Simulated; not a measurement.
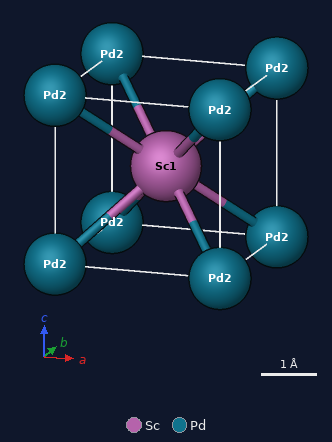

Figure 1. The input geometry (ball-and-stick view of the cell of the calculation, seen slightly off an axis; atoms are numbered from 1 in the order of the input). An atom can appear more than once, as a periodic image. Near neighbours in the periodic cell (some may lie outside the picture): Sc has 8 Pd at 2.76 Å; Pd has 8 Sc at 2.76 Å.

**Run report: ScPd, single-point calculation**

The run: single-point calculation of ScPd (Pm-3m, 2 atoms in the cell). Method and program: DFT PBEsol, scalar-relativistic, plane waves, PAW, no spin polarisation.

The structure derives from an entry of the Crystallography Open Database. It belongs to a series of runs on one base structure; here: strain -0.030 along x and y, -0.030 along z, atoms carried along. Figures and captions count atoms from 1; the log counts them from 0 in places.

## The program's output
```
Engine: dft, aarch64-unknown-linux-gnu
Pseudopotentials: kind: paw
Pseudopotential: Sc, paw, valence charge 11, recommended cutoff 420 eV (normal), Sc.paw
Pseudopotential: Pd, paw, valence charge 18, recommended cutoff 420 eV (normal), Pd.paw
Functional definition: PBEsol
  exchange = pbesol_x
  correlation = pbesol_c
Crystal: 2 atoms, lattice volume = 32.294 Å³
Basis set: ecut = 420 eV, 619 PW (Γ), exchange–correlation on 48×48×48 points (8 copies of the dense FFT grid, shifted against one another)
Bands: 19, of which v1, the nominal top of the filled ones, is band 15 counted from 1 (14 counted from 0)
Symmetry: 48 space group operations
Space group: Pm-3m (ITA 221), of the structure as read, at distance tolerance 3.2e-5 Å
k-points: 120 of 2744
Non-local potential: Sc, projectors of the file, l = 0: 3, l = 1: 2, l = 2: 3, l = 3: 1
Non-local potential: Pd, projectors of the file, l = 0: 2, l = 1: 2, l = 2: 2, l = 3: 1
PAW form: soft (Blöchl's): semilocal exchange-correlation on the pseudo side does not see the compensation charge
PAW frozen core: Sc, regenerated for the run's functional, and the local potential with it (the file was generated under x = pbe(κ = 0.804, μ = 0.2195149727645171), c = pbe(β = 0.06672455060314922))
PAW frozen core: Pd, regenerated for the run's functional, and the local potential with it (the file was generated under x = pbe(κ = 0.804, μ = 0.2195149727645171), c = pbe(β = 0.06672455060314922))
PAW one-centre angular grid: Sc, 590 points (default); XC on 64 Gauss nodes
PAW one-centre angular grid: Pd, 590 points (default); XC on 64 Gauss nodes
Initial density: superposition of atomic densities (neutral atoms: chi_scale 0, normalization atom), corrected by the library's trained network
Initial wavefunctions: pseudopotential atomic-orbital guess
Functional: x = pbesol(κ = 0.804, μ = 0.12345679012345678), c = pbesol(β = 0.046)
SCF iter   1: F=—  HF=-9019.748978 eV  |F-HF|=—  |Δ(HF+E_count)|=         —  Δρ=1.03e-2  dr2=3.78e-2  ethr=1.77e-3  ⟨swp⟩=4.9  Hψ=9545  notcnv=0
preconditioner: auto → none  [metal: Δε(μ)=0.076 eV  Ē_g=13.402 eV  σ=0.150 eV  W_gap=0.28  n_scr=6 (ndim 8)  ℏωp=28.5 eV  f_vac=0.000  D(μ)=1.08/eV (n_scr^D=6)  sad-step TF]
SCF iter   2: F=—  HF=-9019.742783 eV  |F-HF|=—  |Δ(HF+E_count)|=   6.19e-3  Δρ=4.63e-3  dr2=8.21e-3  ethr=1.30e-4  ⟨swp⟩=1.0  Hψ=3240  notcnv=0
SCF iter   3: F=—  HF=-9019.741114 eV  |F-HF|=—  |Δ(HF+E_count)|=   1.67e-3  Δρ=5.90e-4  dr2=1.42e-4  ethr=2.83e-5  ⟨swp⟩=2.1  Hψ=2844  notcnv=0
SCF iter   4: F=—  HF=-9019.741098 eV  |F-HF|=—  |Δ(HF+E_count)|=   1.56e-5  Δρ=6.01e-5  dr2=6.58e-7  ethr=4.90e-7  ⟨swp⟩=2.0  Hψ=2838  notcnv=0
SCF iter   5: F=—  HF=-9019.741109 eV  |F-HF|=—  |Δ(HF+E_count)|=   1.06e-5  Δρ=1.20e-5  dr2=3.76e-8  ethr=2.27e-9  ⟨swp⟩=2.3  Hψ=3512  notcnv=0
SCF iter   6: F=-9019.741109 eV  HF=-9019.741109 eV  |F-HF|=3.93e-10  |Δ(HF+E_count)|=   2.54e-9  Δρ=1.43e-6  dr2=4.75e-10  ethr=1.30e-10  ⟨swp⟩=2.7  Hψ=7532  notcnv=0
SCF 1 converged in 6 iterations: F = -9019.741109 eV  dr2 = 4.75e-10
  greatest PAW one-centre occupation: 0.999 electrons in one spin orbital (limit 2), on the Pd atom at site 1 (counted from 0), in its partial waves of l = 0
```

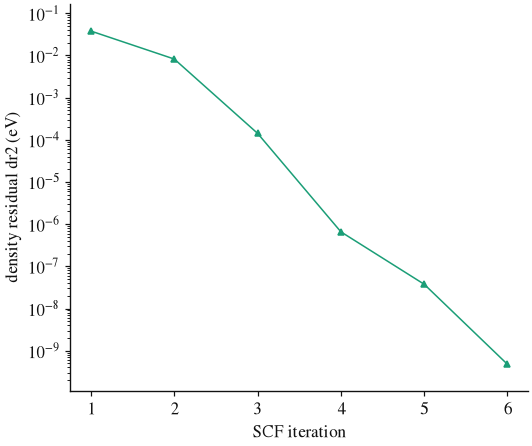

Figure 2. Convergence of the self-consistent field: density residual dr2 against the SCF iteration. The residual falls at every step.

```
SCF converged after 6 iterations
Free energy (F): -9019.741109 eV
Harris-Foulkes:  -9019.741109 eV  (|F-HF|=3.93e-10)
Internal energy: -9019.729394 eV  (E = F + TS)
E sigma→0 (E₀):  -9019.735251 eV
Entropy (-TS):   -0.011715 eV (-5.857 meV/atom)
Fermi energy:    17.186164 eV
--- Per-component energies (eV) ---
  E_band       = -291.294080
  E_kinetic    = 780.803427
  E_local      = -2693.152640  (includes V_loc(G=0)·N_el)
  E_nonlocal   = 300.484227
  E_hartree    = 1055.185783
  E_xc         = -274.335502
  E_vxc        = -344.114591  (∫ρ·V_xc dr)
  E_paw        = -4616.571412  (= ΣΔE_a)
  E_vpaw       = -445.687288  (= ΣTr[D̂ρ^β])
  E_aug_tail   = 0.000190  (compensation charges beyond the density's cutoff)
  E_ewald      = -3572.575015
  E_core_change = 0.431549  (= ΣΔE_core)
  E_smearing   = -0.011715  (= −TS)
  E_closure    = 0.000000  (closes the sum)
  Σ components = -9019.741109   (vs F -9019.741109, Δ=0.00e0)
--- Forces (eV/Å), atoms counted from 1 ---
  atom   1  Sc     0.00000000    -0.00000000    -0.00000000
  atom   2  Pd    -0.00000000     0.00000000     0.00000000
  max |Σ_I F_I| component: 1.05e-29 eV/Å
--- Stress (GPa, compression-positive) ---
       11.187378       0.000000       0.000000
        0.000000      11.187378       0.000000
        0.000000       0.000000      11.187378
  P = ⅓ Tr σ = 11.1874 GPa (111.874 kbar)
--- Band table (eV; the first three rows and the last of 120) ---
  k-point 0: bands = ["-67.9682", "-33.6999", "-33.6999", "-33.6999", "-32.2246", "-10.8329", "-10.8329", "-10.8329", "9.9724", "11.8812", "11.8812", "14.0298", "14.0298", "14.0298", "18.4406", "18.4406", "20.8237", "20.8237", "20.8237"]
  k-point 1: bands = ["-67.9681", "-33.7032", "-33.6997", "-33.6997", "-32.2218", "-10.8489", "-10.8321", "-10.8321", "10.0691", "11.9143", "11.9393", "14.0132", "14.0132", "14.0446", "18.3787", "18.4589", "20.6378", "20.6378", "20.7942"]
  k-point 2: bands = ["-67.9678", "-33.7126", "-33.6991", "-33.6991", "-32.2139", "-10.8936", "-10.8299", "-10.8299", "10.3516", "12.0101", "12.1072", "13.9672", "13.9672", "14.0867", "18.2024", "18.4903", "20.1990", "20.1990", "20.7112"]
  k-point 119: bands = ["-67.9613", "-33.7352", "-33.7352", "-33.7352", "-32.1380", "-11.0735", "-11.0735", "-11.0735", "12.8145", "12.8145", "12.8145", "15.0905", "15.0905", "15.8207", "15.8207", "15.8207", "21.2598", "21.2598", "23.3853"]
```

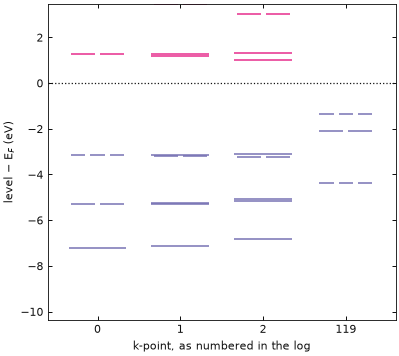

Figure 3. Kohn–Sham levels near the Fermi level (dotted) at the few k-points that the log prints; levels within 0.02 eV of each other stand side by side. The system is metallic on the full mesh.

The run was set up as follows.

## The input
```yaml
crystal:
  lattice:
    - [3.18451, 0.0, 0.0]
    - [0.0, 3.18451, 0.0]
    - [0.0, 0.0, 3.18451]
  atoms:
    - { symbol: Sc, position: [0.5, 0.5, 0.5] }
    - { symbol: Pd, position: [0.0, 0.0, 0.0] }
basis:
  ecutwfc: 420
kpoints:
  mp_grid: { grid: [14, 14, 14] }
hamiltonian:
  xc: pbesol
scf:
  occupations: { method: gaussian, width: 0.15 }
output:
  forces: true
  stress: true
  eigenvalues: true
```

Launch command:
```bash
dft run input.yaml --threads 1 --pin off --max-ram 2560MiB --backend cpu --events-out ev --progress --plain --runs-dir out
```

## Summary

```json
{"quantity": "outcome", "value": "converged"}
{"quantity": "space group (tolerance 0.01 Å)", "value": "Pm-3m (221)"}
{"quantity": "electrons treated", "value": "29"}
{"quantity": "free energy", "value": "−9019.7411 eV"}
{"quantity": "Fermi energy", "value": "17.186 eV"}
{"quantity": "gap on the k-point mesh", "value": "none (metallic)"}
{"quantity": "pressure", "value": "11.19 GPa"}
{"quantity": "largest force (length of the vector)", "value": "under 0.001 eV/Å"}
{"quantity": "hardware", "value": "1 thread of Arm Neoverse V1, 24 GiB of memory available, shared host"}
{"quantity": "wall time", "value": "3.7 s"}
{"quantity": "peak memory", "value": "0.34 GiB"}
```

## Notes

The cell is under a pressure of 11.2 GPa at this level, so it is not at its equilibrium volume.
